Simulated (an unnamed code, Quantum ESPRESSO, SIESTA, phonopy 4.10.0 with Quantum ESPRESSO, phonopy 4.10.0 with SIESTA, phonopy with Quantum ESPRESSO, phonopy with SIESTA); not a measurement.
# Hf (Hafnium): what a setting does to phonons from forces

Wanted: convergence of finite-displacement phonons of Hf (Hafnium).

Program: Quantum ESPRESSO 7.5. Level of theory: DFT LDA, scalar-relativistic, plane waves, JTH PAW pseudopotentials (first level). Results are calculated unless marked as measured.

## (1) The starting structure

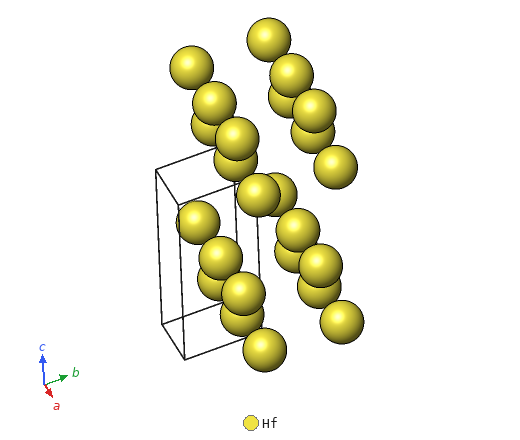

The cell as given, slightly off an axis (hafnium yellow). 3×2×2 cells are drawn.

## (2) A first look

A cheap run with smearing and empty bands tells whether the crystal has a gap, which sets the smearing width and the k meshes later on.

This step: DFT LDA, scalar-relativistic, plane waves, PAW; PAW set soft_1 (unnamed code).

Input file input.yaml:

```yaml
crystal:
  lattice:
    - [3.1967, 0.0, 0.0]
    - [-1.59835, 2.76842341, 0.0]
    - [0.0, 0.0, 5.0578]
  atoms:
    - { symbol: Hf, position: [0.33333333, 0.66666667, 0.25] }
    - { symbol: Hf, position: [0.66666667, 0.33333333, 0.75] }
kpoints:
  mp_grid: { grid: [6, 6, 4] }
hamiltonian:
  xc: lda
  pseudopotentials: { kind: paw, paw: { folder: soft_1 }, xc_functional: pbe }
scf:
  occupations: { method: gaussian, width: 0.1 }
output:
  forces: true
  stress: true
  eigenvalues: true
```

Launch:

```bash
$ dft run input.yaml --threads 4 --pin off --max-ram 9216MiB --backend cpu --events-out ev --progress --plain --runs-dir out
```

Numbers of over 12 decimals in the logs are rounded to 6 here.

Log:

```text
Engine: dft, aarch64-unknown-linux-gnu
Pseudopotentials: kind: paw
Pseudopotential: Hf, paw, valence charge 26, recommended cutoff 420 eV (normal), soft_1/Hf.paw
Functional definition: SPW92
  exchange = slater_x
  correlation = pw_c
Crystal: 2 atoms, lattice volume = 44.761 Å³
Basis set: ecut = 420 eV, 881 PW (Γ)
Bands: 32, of which v1, the nominal top of the filled ones, is band 26 counted from 1 (25 counted from 0)
Symmetry: 24 space group operations
Space group: P63/mmc (ITA 194), of the structure as read, at distance tolerance 3.6e-5 Å
k-points: 21 of 144
Non-local potential: Hf, projectors of the file, l = 0: 3, l = 1: 2, l = 2: 2, l = 3: 3
PAW form: soft (Blöchl's): semilocal exchange-correlation on the pseudo side does not see the compensation charge
PAW frozen core: Hf, regenerated for the run's functional, and the local potential with it (the file was generated under x = pbe(κ = 0.804, μ = 0.219515), c = pbe(β = 0.066725))
[...]
E_core_change = 4.914176  (= ΣΔE_core)
  E_smearing   = -0.017433  (= −TS)
  E_closure    = -0.000000  (closes the sum)
  Σ components = -30954.885466   (vs F -30954.885466, Δ=0.00e0)
--- Forces (eV/Å), atoms counted from 1 ---
  atom   1  Hf    -0.00000000    -0.00000000     0.00000000
  atom   2  Hf    -0.00000000     0.00000000     0.00000000
  max |Σ_I F_I| component: 7.40e-17 eV/Å
--- Stress (GPa, compression-positive) ---
       -7.783665      -0.000000       0.000000
        0.000000      -7.783665       0.000000
        0.000000       0.000000      -7.289229
  P = ⅓ Tr σ = -7.6189 GPa (-76.189 kbar)
--- Band table (eV; the first three rows and the last of 21) ---
  k-point 0: bands = [... 22 lower, 10.4604, 14.0921, 18.5756, 18.9186, 18.9186, 19.1983, 19.7286, 19.7286, ... 2 higher]
  k-point 1: bands = [... 22 lower, 11.0229, 13.7481, 17.9587, 18.7151, 18.7151, 18.7491, 19.3333, 19.3333, ... 2 higher]
  k-point 2: bands = [... 22 lower, 12.4394, 12.4394, 17.9502, 17.9502, 18.8023, 18.8023, 18.8023, 18.8023, ... 2 higher]
  k-point 20: bands = [... 22 lower, 16.0220, 16.0220, 16.3813, 16.3813, 17.6544, 17.6544, 20.2606, 20.2606, ... 2 higher]
[key lines of the parts left out:]
SCF converged after 8 iterations
Free energy (F): -30954.885466 eV
Fermi energy:    17.870130 eV
```

Wall time 1.1 s (4 threads of Arm Neoverse V2, shared host); peak memory 0.31 GiB.

Worked out from the results:

```
pressure          : -7.619 GPa
volume per atom   : 22.38 Å³
gap on the k-mesh : 0 eV
```

No gap opens on this mesh, so smearing is kept; the start stands at -7.6 GPa.

## (3) The level's own cell, Quantum ESPRESSO LDA

A level has its own equilibrium cell, which is sought here; levels that aren't relaxed below take the first one's cell. Plane waves with JTH PAW potentials: the basis doesn't move with the atoms and converges with the cutoff.

This step: DFT LDA, scalar-relativistic, plane waves, JTH PAW pseudopotentials (Quantum ESPRESSO 7.5).

Input file relax.py:

```python
import os
import numpy as np
from ase.io import read, write
from ase.calculators.espresso import Espresso, EspressoProfile
from ase.constraints import FixSymmetry
from ase.optimize import BFGS
from ase.filters import FrechetCellFilter

def calculator(label):
    return Espresso(profile=EspressoProfile(command='mpirun -n 4 pw.x -nk 4', pseudo_dir=os.path.abspath('pseudo')), directory=label,
                    pseudopotentials={'Hf': 'Hf.upf'}, kpts=(15, 15, 8),
                    input_data=dict(ecutwfc=54.0, ecutrho=270.0, occupations='smearing', smearing='fd', degauss=0.00735, conv_thr=1e-10,
                                    mixing_beta=0.7, electron_maxstep=200, tprnfor=True, tstress=True))

atoms = read('POSCAR')
atoms.set_constraint(FixSymmetry(atoms, symprec=1e-3))
atoms.calc = calculator('relax')
opt = BFGS(FrechetCellFilter(atoms), trajectory='relax.traj')
if not opt.run(fmax=0.002, steps=80):
    raise RuntimeError('relaxation not converged')
print('cell', atoms.cell.cellpar().round(4), 'volume per atom', round(atoms.get_volume() / len(atoms), 4))
```

Input file POSCAR:

```
Hf
 1.0000000000000000
     3.1966999999999999    0.0000000000000000    0.0000000000000000
    -1.5983499999999999    2.7684234100000000    0.0000000000000000
     0.0000000000000000    0.0000000000000000    5.0578000000000003
 Hf 
   2
Direct
  0.3333333300000000  0.6666666700000000  0.2500000000000000
  0.6666666700000001  0.3333333300000000  0.7500000000000000
```

Launch:

```bash
$ python relax.py
```

Log:

```text
[clock times left out]
Step          Energy          fmax
BFGS:    0   -18455.432070        1.079236
BFGS:    1   -18455.473213        0.737233
BFGS:    2   -18455.508977        0.070558
BFGS:    3   -18455.509103        0.023250
BFGS:    4   -18455.509117        0.018237
BFGS:    5   -18455.509157        0.003596
BFGS:    6   -18455.509158        0.001530
cell [  3.1189   3.1189   4.9466  90.      90.     120.    ] volume per atom 20.8358
```

Relaxation path:

```csv
step,energy less that of the first step (eV),volume (Å³)
1,0.0000,44.76
2,-0.0411,43.75
3,-0.0769,41.57
4,-0.0770,41.68
5,-0.0770,41.69
6,-0.0771,41.67
7,-0.0771,41.67
```

```csv
"conventional cell, symmetrised",before,after,change
a (Å),3.197,3.119,-2.4 %
b (Å),3.197,3.119,-2.4 %
c (Å),5.058,4.947,-2.2 %
volume (Å³/atom),22.38,20.84,-6.9 %
```

The relaxed structure:

```cif
data_structure
_symmetry_space_group_name_H-M 'P 1'
_symmetry_Int_Tables_number 1
_cell_length_a 3.1189
_cell_length_b 3.1189
_cell_length_c 4.9466
_cell_angle_alpha 90.000
_cell_angle_beta 90.000
_cell_angle_gamma 120.000
_cell_volume 41.67
loop_
_atom_site_label
_atom_site_type_symbol
_atom_site_fract_x
_atom_site_fract_y
_atom_site_fract_z
_atom_site_occupancy
Hf1 Hf 0.33333 0.66667 0.25000 1
Hf2 Hf 0.66667 0.33333 0.75000 1
```

Numbers from this step:

```yaml
volume_per_atom: 20.84 Å³
```

The cutoff is raised for this step, since the stress converges more slowly than the forces and a low one would shrink the cell.

## (4) Forces on displaced atoms, Quantum ESPRESSO LDA (own cell)

At the zone centre all cells move alike, so single atoms of the unit cell are moved, by 0.02 Å along the few directions that symmetry leaves unlike. A plane-wave run of another program serves as the yardstick of the series.

Input file forces.py:

```python
import os
import numpy as np
from ase.io import read, write
from ase.calculators.espresso import Espresso, EspressoProfile
from glob import glob

def calculator(label):
    return Espresso(profile=EspressoProfile(command='mpirun -n 4 pw.x -nk 4', pseudo_dir=os.path.abspath('pseudo')), directory=label,
                    pseudopotentials={'Hf': 'Hf.upf'}, kpts=(15, 15, 8),
                    input_data=dict(ecutwfc=40.0, ecutrho=200.0, occupations='smearing', smearing='fd', degauss=0.00735, conv_thr=1e-10,
                                    mixing_beta=0.7, electron_maxstep=200, tprnfor=True, tstress=False))

forces = []
for name in sorted(glob('POSCAR-*')):
    atoms = read(name, format='vasp')
    atoms.calc = calculator(name.replace('POSCAR', 'disp'))
    forces.append(atoms.get_forces())
    print(name, 'energy', round(atoms.get_potential_energy(), 6), 'eV  largest force', round(float(abs(forces[-1]).max()), 5), 'eV/A', flush=True)
np.save('forces.npy', np.array(forces))
```

Input file POSCAR:

```
Hf
 1.0000000000000000
     3.1189021285692355    0.0000000000000000    0.0000000000000000
    -1.5594510892846176    2.7010484608245608    0.0000000000000000
     0.0000000000000000    0.0000000000000000    4.9465798000000012
 Hf 
   2
Direct
  0.3333333333333334  0.6666666666666667  0.2500000000000000
  0.6666666666666666  0.3333333333333334  0.7500000000000000
```

Input file displace.py:

```python
import phonopy
from phonopy.interface.calculator import read_crystal_structure, write_supercells_with_displacements

cell, info = read_crystal_structure('POSCAR', interface_mode='vasp')
ph = phonopy.Phonopy(cell, supercell_matrix=[1, 1, 1], primitive_matrix='P')
ph.generate_displacements(distance=0.02)
write_supercells_with_displacements('vasp', ph.supercell, ph.supercells_with_displacements)
ph.save('phonopy_disp.yaml')
print(len(ph.supercells_with_displacements), 'displaced supercells of', len(ph.supercell), 'atoms')
```

Launch:

```bash
$ python displace.py
$ python forces.py
```

Log:

```text
POSCAR-001 energy -18455.477825 eV  largest force 0.07496 eV/A
```

The largest force component is 0.075 eV/Å. The forces are taken at 40 Ry, well under the cutoff of the relaxation, so they carry a larger basis error.

## (5) Force constants by phonopy, Quantum ESPRESSO LDA (own cell)

Forces over shifts give the constants, symmetry fills in the rest, and the drift of the forces is removed so that the acoustic modes vanish at Γ.

Input file phonons.py:

```python
import numpy as np
import phonopy

ph = phonopy.load('phonopy_disp.yaml', produce_fc=False, is_nac=False)
f = np.load('forces.npy')
ph.forces = f - f.mean(axis=1, keepdims=True)
ph.produce_force_constants()
ph.symmetrize_force_constants()
ph.run_qpoints([[0, 0, 0]])
print('THz', np.round(ph.qpoints.frequencies[0], 3))
ph.set_irreps([0, 0, 0], degeneracy_tolerance=0.05)
ph.show_irreps()
```

Launch:

```bash
$ python phonons.py
```

Log:

```text
THz [-0.     0.     0.     2.096  2.096  3.483]

-------------------------------
  Irreducible representations
-------------------------------
q-point: [0. 0. 0.]
Point group: 6/mmm
Point group at q-point: 6/mmm

Original rotation matrices:

     1         2         3         4         5         6
 --------  --------  --------  --------  --------  --------
  1  0  0  -1  0  0   1 -1  0  -1  1  0   0 -1  0   0  1  0
  0  1  0   0 -1  0   1  0  0  -1  0  0   1 -1  0  -1  1  0
  0  0  1   0  0 -1   0  0  1   0  0 -1   0  0  1   0  0 -1

     7         8         9        10        11        12
 --------  --------  --------  --------  --------  --------
 -1  0  0   1  0  0  -1  1  0   1 -1  0   0  1  0   0 -1  0
  0 -1  0   0  1  0  -1  0  0   1  0  0  -1  1  0   1 -1  0
  0  0  1   0  0 -1   0  0  1   0  0 -1   0  0  1   0  0 -1

    13        14        15        16        17        18
 --------  --------  --------  --------  --------  --------
  0 -1  0   0  1  0  -1  0  0   1  0  0  -1  1  0   1 -1  0
 -1  0  0   1  0  0  -1  1  0   1 -1  0   0  1  0   0 -1  0
  0  0 -1   0  0  1   0  0 -1   0  0  1   0  0 -1   0  0  1

    19        20        21        22        23        24
 --------  --------  --------  --------  --------  --------
  0  1  0   0 -1  0   1  0  0  -1  0  0   1 -1  0  -1  1  0
  1  0  0  -1  0  0   1 -1  0  -1  1  0   0 -1  0   0  1  0
  0  0 -1   0  0  1   0  0 -1   0  0  1   0  0 -1   0  0  1

Transformation matrix:

 1.000  0.000  0.000
 0.000  1.000  0.000
 0.000  0.000  1.000

Rotation matrices after transformation matrix:

     E         i        C6        S3        C3        S6
 --------  --------  --------  --------  --------  --------
  1  0  0  -1  0  0   1 -1  0  -1  1  0   0 -1  0   0  1  0
  0  1  0   0 -1  0   1  0  0  -1  0  0   1 -1  0  -1  1  0
  0  0  1   0  0 -1   0  0  1   0  0 -1   0  0  1   0  0 -1

    C2        sgh       C3        S6        C6        S3
 --------  --------  --------  --------  --------  --------
 -1  0  0   1  0  0  -1  1  0   1 -1  0   0  1  0   0 -1  0
  0 -1  0   0  1  0  -1  0  0   1  0  0  -1  1  0   1 -1  0
  0  0  1   0  0 -1   0  0  1   0  0 -1   0  0  1   0  0 -1

   C2''       sgv       C2'       sgd      C2''       sgv
 --------  --------  --------  --------  --------  --------
  0 -1  0   0  1  0  -1  0  0   1  0  0  -1  1  0   1 -1  0
 -1  0  0   1  0  0  -1  1  0   1 -1  0   0  1  0   0 -1  0
  0  0 -1   0  0  1   0  0 -1   0  0  1   0  0 -1   0  0  1

    C2'       sgd      C2''       sgv       C2'       sgd
 --------  --------  --------  --------  --------  --------
  0  1  0   0 -1  0   1  0  0  -1  0  0   1 -1  0  -1  1  0
  1  0  0  -1  0  0   1 -1  0  -1  1  0   0 -1  0   0  1  0
  0  0 -1   0  0  1   0  0 -1   0  0  1   0  0 -1   0  0  1

Character table:

  1 (  -0.000): Not found. Try adjusting tolerance value in IRREPS.
    ( 3,   0.0) ( 3, 180.0) ( 2,   0.0) ( 2, 180.0) ( 0,   0.0) ( 0,   0.0)
    ( 1, 180.0) ( 1,   0.0) ( 0,   0.0) ( 0,   0.0) ( 2,   0.0) ( 2, 180.0)
    ( 1, 180.0) ( 1,   0.0) ( 1, 180.0) ( 1,   0.0) ( 1, 180.0) ( 1,   0.0)
    ( 1, 180.0) ( 1,   0.0) ( 1, 180.0) ( 1,   0.0) ( 1, 180.0) ( 1,   0.0)

  4 (   2.096): E2g
    ( 2,   0.0) ( 2,   0.0) ( 1, 180.0) ( 1, 180.0) ( 1, 180.0) ( 1, 180.0)
    ( 2,   0.0) ( 2,   0.0) ( 1, 180.0) ( 1, 180.0) ( 1, 180.0) ( 1, 180.0)
    ( 0,   0.0) ( 0,   0.0) ( 0,   0.0) ( 0,   0.0) ( 0,   0.0) ( 0,   0.0)
    ( 0,   0.0) ( 0,   0.0) ( 0,   0.0) ( 0,   0.0) ( 0,   0.0) ( 0,   0.0)

  6 (   3.483): B1g
    ( 1,   0.0) ( 1,   0.0) ( 1, 180.0) ( 1, 180.0) ( 1,   0.0) ( 1,   0.0)
    ( 1, 180.0) ( 1, 180.0) ( 1,   0.0) ( 1,   0.0) ( 1, 180.0) ( 1, 180.0)
    ( 1, 180.0) ( 1, 180.0) ( 1,   0.0) ( 1,   0.0) ( 1, 180.0) ( 1, 180.0)
    ( 1,   0.0) ( 1,   0.0) ( 1, 180.0) ( 1, 180.0) ( 1,   0.0) ( 1,   0.0)
```

Numbers from this step:

* highest optical zone-centre mode (no LO-TO term): 116.2 cm⁻¹
* lowest optical zone-centre mode: 69.93 cm⁻¹

No LO-TO term; unit eigenvectors of the mass-weighted matrix. Modes at Γ:

```csv
mode,frequency (cm⁻¹)
1,0.0
2,0.0
3,0.0
4,69.9
5,69.9
6,116.2
```

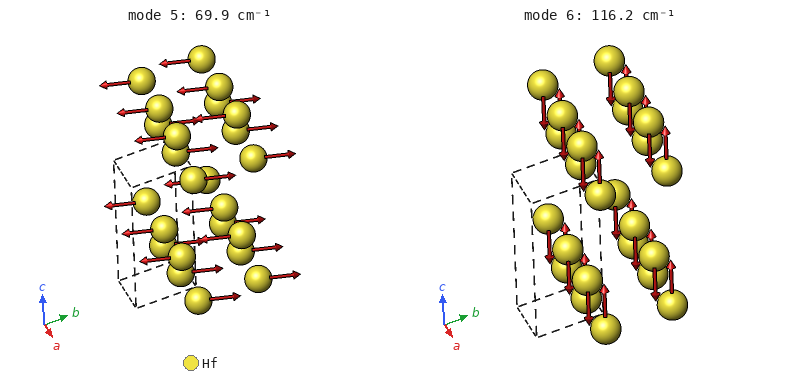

Displacement patterns of modes 5 and 6 at Γ; arrows are exaggerated. 3×2×2 cells are drawn.

The lowest optical mode at Γ lies at 70 cm⁻¹.

## (6) Displaced cells, energy shift 0.001 Ry

The energy shift sets how far the orbitals reach: a small one means longer, softer and dearer orbitals. Strictly confined atomic orbitals (DZP) keep the basis small; forces then carry an error of the basis and a ripple from the real-space grid.

This step: DFT LDA, numerical atomic orbitals (DZP), PseudoDojo norm-conserving pseudopotentials converted to PSML (SIESTA 5.4.2).

Input file forces.py:

```python
import os
import numpy as np
from ase.io import read, write
from ase.units import Rydberg
from ase.calculators.siesta import Siesta
from ase.calculators.siesta.parameters import Species
from glob import glob

def calculator(label):
    return Siesta(label='siesta', directory=label, command='mpirun -n 4 siesta < PREFIX.fdf > PREFIX.out', xc='PW92', basis_set='DZP',
                  energy_shift=0.001 * Rydberg, mesh_cutoff=800 * Rydberg, spin='non-polarized', pseudo_path=os.path.abspath('pseudo'), symlink_pseudos=True,
                  species=[Species(symbol=e, basis_set='DZP', pseudopotential=e + '.psml') for e in ['Hf']],
                  fdf_arguments={'kgrid.MonkhorstPack': ['15 0 0 0.0', '0 15 0 0.0', '0 0 8 0.0'], 'SCF.DM.Tolerance': 1e-6, 'MaxSCFIterations': 200, 'SCF.MustConverge': True,
                                 'ElectronicTemperature': '0.1 eV', 'SCF.Mixer.Weight': 0.2, 'SCF.Mixer.History': 8, 'Diag.ParallelOverK': True,
                                 'Grid.CellSampling': ['0.5 0.5 0.0', '0.5 0.0 0.5', '0.0 0.5 0.5']})

forces = []
for name in sorted(glob('POSCAR-*')):
    atoms = read(name, format='vasp')
    atoms.calc = calculator(name.replace('POSCAR', 'disp'))
    forces.append(atoms.get_forces())
    print(name, 'energy', round(atoms.get_potential_energy(), 6), 'eV  largest force', round(float(abs(forces[-1]).max()), 5), 'eV/A', flush=True)
np.save('forces.npy', np.array(forces))
```

POSCAR is that of step 4.

displace.py is that of step 4.

Launch:

```bash
$ python displace.py
$ python forces.py
```

Log:

```text
POSCAR-001 energy -3071.640637 eV  largest force 0.09202 eV/A
```

The largest force component is 0.092 eV/Å.

## (7) From forces to phonons, energy shift 0.001 Ry

phonons.py is that of step 5.

Launch:

```bash
$ python phonons.py
```

Log:

```text
THz [0.    0.    0.    2.109 2.109 3.859]

-------------------------------
  Irreducible representations
-------------------------------
q-point: [0. 0. 0.]
Point group: 6/mmm
Point group at q-point: 6/mmm

Original rotation matrices:

     1         2         3         4         5         6
 --------  --------  --------  --------  --------  --------
  1  0  0  -1  0  0   1 -1  0  -1  1  0   0 -1  0   0  1  0
  0  1  0   0 -1  0   1  0  0  -1  0  0   1 -1  0  -1  1  0
  0  0  1   0  0 -1   0  0  1   0  0 -1   0  0  1   0  0 -1

     7         8         9        10        11        12
 --------  --------  --------  --------  --------  --------
[...]
13        14        15        16        17        18
 --------  --------  --------  --------  --------  --------
[...]
19        20        21        22        23        24
[...]
Transformation matrix:

 1.000  0.000  0.000
 0.000  1.000  0.000
 0.000  0.000  1.000

Rotation matrices after transformation matrix:

     E         i        C6        S3        C3        S6
[...]
C2        sgh       C3        S6        C6        S3
[...]
C2''       sgv       C2'       sgd      C2''       sgv
 --------  --------  --------  --------  --------  --------
[...]
C2'       sgd      C2''       sgv       C2'       sgd
 --------  --------  --------  --------  --------  --------
[...]
1  0  0  -1  0  0   1 -1  0  -1  1  0   0 -1  0   0  1  0
  0  0 -1   0  0  1   0  0 -1   0  0  1   0  0 -1   0  0  1

Character table:

  1 (  -0.000): Not found. Try adjusting tolerance value in IRREPS.
    ( 3,   0.0) ( 3, 180.0) ( 2,   0.0) ( 2, 180.0) ( 0,   0.0) ( 0,   0.0)
    ( 1, 180.0) ( 1,   0.0) ( 0,   0.0) ( 0,   0.0) ( 2,   0.0) ( 2, 180.0)
    ( 1, 180.0) ( 1,   0.0) ( 1, 180.0) ( 1,   0.0) ( 1, 180.0) ( 1,   0.0)
[...]
4 (   2.109): E2g
[...]
6 (   3.859): B1g
[...]
( 1, 180.0) ( 1, 180.0) ( 1,   0.0) ( 1,   0.0) ( 1, 180.0) ( 1, 180.0)
    ( 1,   0.0) ( 1,   0.0) ( 1, 180.0) ( 1, 180.0) ( 1,   0.0) ( 1,   0.0)
```

The highest optical mode goes from 116 cm⁻¹ in the first run to 129 cm⁻¹ in the same cell.

## (8) The two compared: Quantum ESPRESSO LDA JTH PAW 40 (own cell) and SIESTA LDA DZP, shift 0.001 Ry

Modes are matched by rank at each shared wavevector, so modes of unlike symmetry can be paired where their order differs.

Worked out from the results:

| Quantity | Value |
| --- | --- |
| root-mean-square difference | 7.24 cm⁻¹ |
| largest difference | 12.53 cm⁻¹ |

Mode numbers are those of the first run; the acoustic modes at Γ are left out. Frequencies side by side, by row:

```csv
q (reciprocal lattice),mode,Quantum ESPRESSO LDA JTH PAW 40 (own cell) (cm⁻¹),"SIESTA LDA DZP, shift 0.001 Ry (cm⁻¹)"
0 0 0,4,69.93,70.34
0 0 0,5,69.93,70.34
0 0 0,6,116.2,128.7
```

The largest difference on the solved modes is 12.5 cm⁻¹, 11 % of the first level's highest frequency, between 116 and 129 cm⁻¹ as paired by rank.

## (9) Displaced cells, energy shift 0.005 Ry

forces.py, as its differences from that of step 6:

```diff
@@ -10,3 +10,3 @@
     return Siesta(label='siesta', directory=label, command='mpirun -n 4 siesta < PREFIX.fdf > PREFIX.out', xc='PW92', basis_set='DZP',
-                  energy_shift=0.001 * Rydberg, mesh_cutoff=800 * Rydberg, spin='non-polarized', pseudo_path=os.path.abspath('pseudo'), symlink_pseudos=True,
+                  energy_shift=0.005 * Rydberg, mesh_cutoff=800 * Rydberg, spin='non-polarized', pseudo_path=os.path.abspath('pseudo'), symlink_pseudos=True,
                   species=[Species(symbol=e, basis_set='DZP', pseudopotential=e + '.psml') for e in ['Hf']],
```

POSCAR is that of step 6.

displace.py is that of step 6.

Launch:

```bash
$ python displace.py
$ python forces.py
```

Log:

```text
POSCAR-001 energy -3071.179033 eV  largest force 0.08263 eV/A
```

The largest force component is 0.083 eV/Å.

[end of part 1 of 2]

[Host names and launcher messages were left out of these logs when they were recorded.]

[Logs are printed without paths, hosts, clocks, repeated set-up lines and the standing remarks that a program may print on its own settings, such as how far it seeks lower states.]

[Hosts, paths, dates, database ids (printed as entryN), source tags and the programs' standing remarks are cut or masked in the printed files.]
